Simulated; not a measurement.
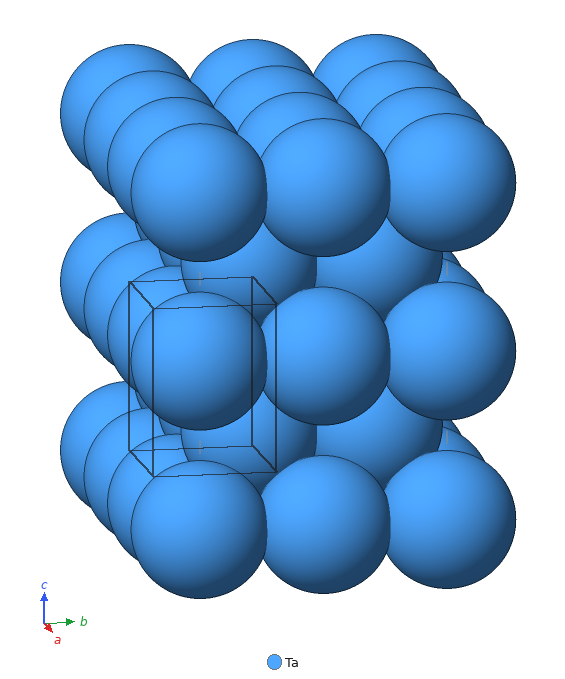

Space-filling drawing of the structure, looking slightly off an axis. A block of 3×2×2 cells is shown, with one conventional unit cell in solid outline. Cell: a = 3.074 Å, b = 3.074 Å, c = 4.220 Å, α = 90.00°, β = 90.00°, γ = 90.00°.

The element is tantalum. The structure has I4/mmm (No. 139) symmetry and a body-centred tetragonal lattice. The cell holds two atoms. Ta bonds to twelve Ta in a cuboctahedral arrangement at about 3.0 Å.

The structure comes from a structure as deposited in the Crystallography Open Database. The cell was then strained or its atoms displaced on purpose. It went into a calculation with the program.

At this level of theory the run's own cell isn't at rest (stretched, at -10 GPa), so its distances can differ from those at equilibrium, the more so the softer the solid.

Run time: the run behind this took 31 s of wall time on one thread of Arm Neoverse V1, with a peak memory of 0.67 GiB. The host was shared, and the program was a development build.
